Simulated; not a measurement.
# Resistivity of LuH₂ from phonon scattering

LuH₂ in the cubic space group Fm3̄m; a = 4.958 Å. Computed with PBEsol: phonons by linear response on 4 × 4 × 4 wavevectors and couplings interpolated to a 24 × 24 × 24 mesh, at the computed lattice constants.

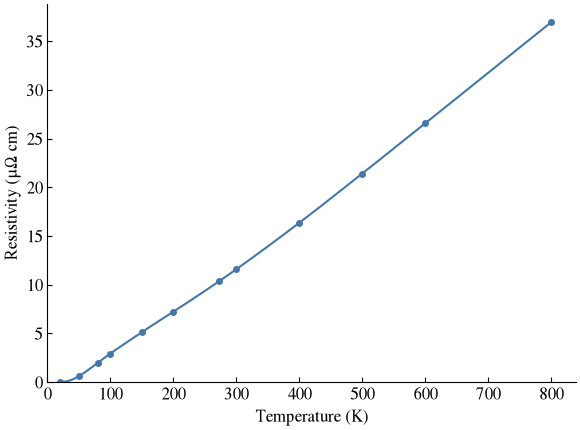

At 300 K scattering by phonons gives 11.6 μΩ cm. Between 20 and 50 K the resistivity rises as T to the power 4.8: fewer phonons are excited, and those that are scatter electrons through small angles. Impurities, defects and surfaces, which add to the resistivity of a real sample, are left out.

Cost of the run (DFPT phonons and electron-phonon coupling, PBEsol, LuH2, 3 atoms, k-mesh 20×20×20, cutoff 420 eV, q-mesh 4×4×4, dense mesh 24×24×24): 45 s of wall time on 1 × NVIDIA GB200 (shared by up to 2 runs) with 16 threads of Arm Neoverse V2, shared host.
